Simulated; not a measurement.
## Ga$_{4}$Bi$_{3}$As: an electron-density study

Space group R3m; the calculation finds a residual pressure of about −4 GPa at this fixed cell. No gap opens at this level; semilocal functionals can close small gaps. The cell comes from a database of computed structures, not from a measurement.

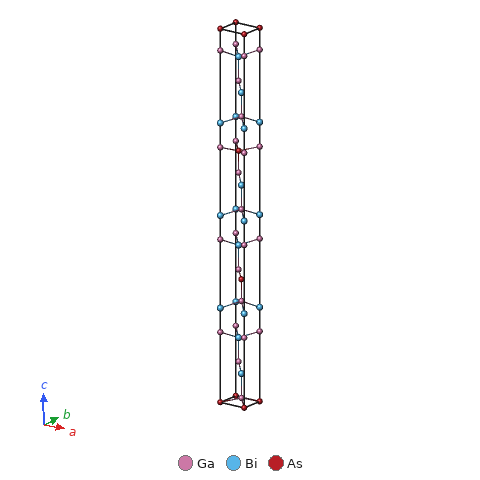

The conventional cell.

```
CELL_PARAMETERS angstrom
4.50005 0.00000 0.00000
-2.25002 3.89715 0.00000
0.00000 0.00000 43.02125
ATOMIC_POSITIONS crystal
Ga 0.00000 0.00000 0.94209
Ga 0.66667 0.33333 0.27542
Ga 0.33333 0.66667 0.60875
Ga 0.66667 0.33333 0.52125
Ga 0.33333 0.66667 0.85459
Ga 0.00000 0.00000 0.18792
Ga 0.66667 0.33333 0.76937
Ga 0.00000 0.00000 0.43604
Ga 0.33333 0.66667 0.10270
Ga 0.00000 0.00000 0.68261
Ga 0.66667 0.33333 0.01594
Ga 0.33333 0.66667 0.34928
Bi 0.66667 0.33333 0.58578
Bi 0.33333 0.66667 0.91912
Bi 0.00000 0.00000 0.25245
Bi 0.66667 0.33333 0.83372
Bi 0.00000 0.00000 0.50038
Bi 0.33333 0.66667 0.16705
Bi 0.00000 0.00000 0.74803
Bi 0.66667 0.33333 0.08136
Bi 0.33333 0.66667 0.41469
As 0.66667 0.33333 0.33382
As 0.33333 0.66667 0.66715
As 0.00000 0.00000 0.00049
```

Computed with an electronic-structure code, DFT LDA, scalar-relativistic, plane waves, PAW.

Core electrons are frozen (PAW), so the maps are meaningful between the atoms, not at the nuclei.

### 1. Bonding charge

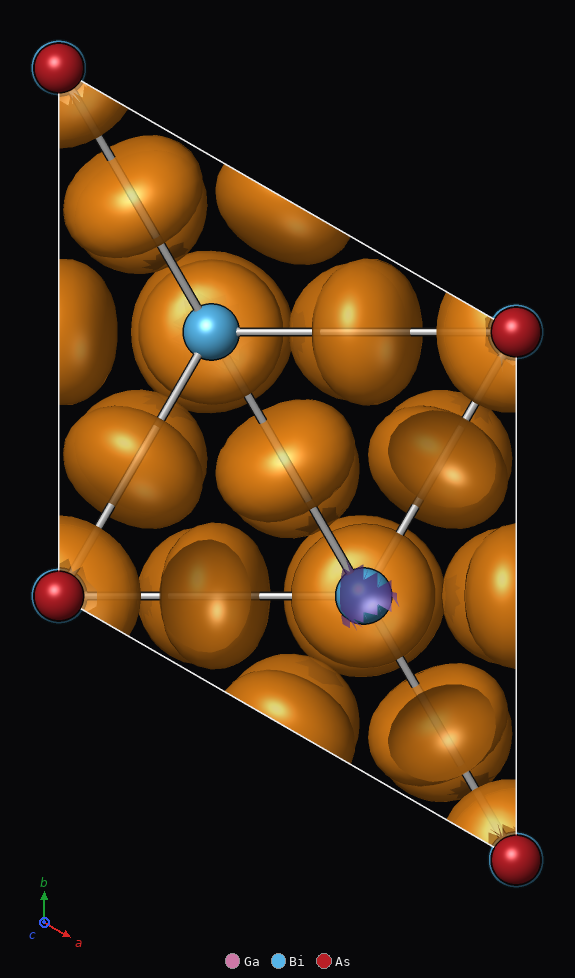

*Bonding charge density, ρ(crystal) − Σ ρ(neutral atoms): orange surfaces at +0.04 and purple ones at −0.04 e/Å³, in the conventional cell seen along the c axis (the regions close to the nuclei are left out). Cores are masked to 0.8 Å (Ga), 0.9 Å (Bi) and 0.8 Å (As).*

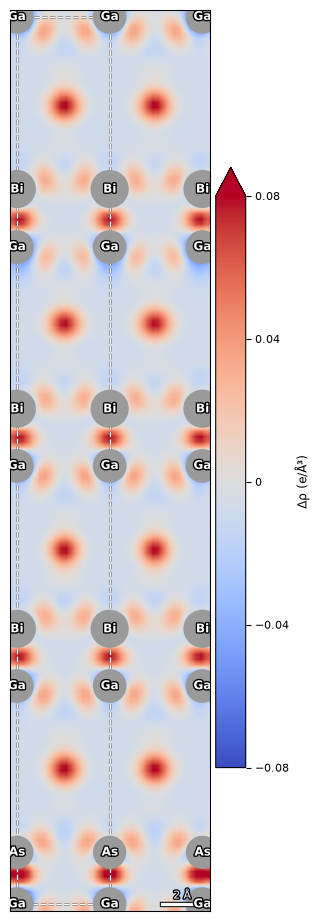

The same field as a map on the (100) plane of the conventional cell, with grey discs over the atomic cores.

What does the deformation density say about the bonding?

Answer. As–Ga (2.51 Å): Δρ is +0.11 e/Å³ at the midpoint, where it peaks: a build-up of bond charge.
Bi–Ga (2.75 Å): Δρ is +0.09 e/Å³ at the midpoint, where it peaks: a build-up of bond charge.
Over the whole cell, outside the masked cores, the largest gain, 0.12 e/Å³, lies 1.1 Å from an arsenic nucleus and 1.4 Å from a gallium one, and the largest loss lies at the edge of the masked core of Ga.
The rearranged charge, half the integral of |Δρ|, is about 0.19 e an atom.
Bader charges: Ga +0.18 to +0.45, Bi −0.19 and As −0.54 e.

### 2. States by energy

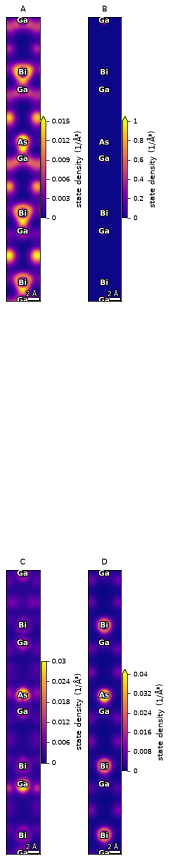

Ga$_{4}$Bi$_{3}$As: densities of the states in four energy windows, on the (100) plane of the conventional cell.

Match the panels to the energy ranges (zero at the Fermi level): −15.18 to −14.80 eV, −12.0 to −10.3 eV, −1.2 to 0.0 eV and 0.0 to +1.2 eV.

Answer. Panel A: −1.2 to 0.0 eV, the filled states just under the Fermi level, mainly Bi 6p (55 %), Ga 4p (30 %) and As 4p (10 %).
Panel B: −15.18 to −14.80 eV, a separate group of bands (semicore or deep states), mainly Ga 3d (over 95 %).
Panel C: 0.0 to +1.2 eV, the empty states just over the Fermi level, mainly Ga 4p (30 %), Bi 6p (25 %) and Ga 4s (20 %).
Panel D: −12.0 to −10.3 eV, a separate group of bands, mainly Bi 6s (55 %), As 4s (15 %) and Ga 4p (15 %).
The characters are Löwdin shares on a minimal set of atomic orbitals.

### 3. Change of volume

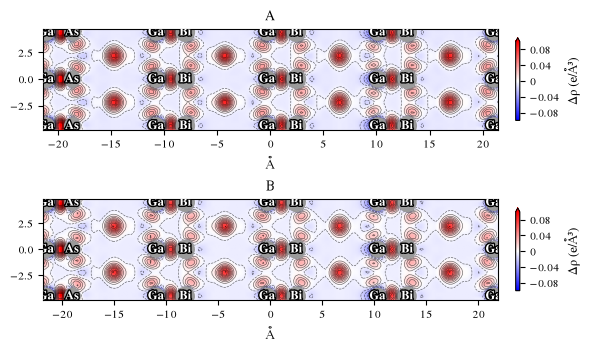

Ga$_{4}$Bi$_{3}$As: deformation density on the (11̄0) plane of the conventional cell at two volumes, with the same fractional coordinates and one colour scale. Grey discs cover the cores. Panel A has 94 % of the volume of panel B.

How do bonds, bonding charge and pressure respond to this change of volume?

Answer. From B to A, As–Ga goes from 2.51 to 2.46 Å, and Δρ at its midpoint from +0.11 to +0.12 e/Å³.
From B to A, Bi–Ga goes from 2.75 to 2.69 Å, and Δρ at its midpoint from +0.085 to +0.092 e/Å³.
The pressure is −3.9 GPa in B and −1.7 GPa in A.
Bader charges in B: Ga +0.18 to +0.45, Bi −0.19 and As −0.54 e; in A: Ga +0.20 to +0.47, Bi −0.20 and As −0.56 e.
The rearranged charge is 0.19 e an atom in B and 0.20 e in A.

### 4. Putting it together

The two pressures give a mean stiffness −ΔP/Δln V of about 36 GPa over this range, with the atoms held at their fractional positions.

Timing: 3 timed runs behind this (inputs of 8 atoms) took 10 to 11 min of wall time each, on 2 threads of Arm Neoverse N1. Launch command: `dft run input.yaml --threads 2 --pin off --max-ram 4096MiB --backend cpu --events-out ev --progress --plain --runs-dir out`. The hosts were shared with other jobs. The program was a development build.
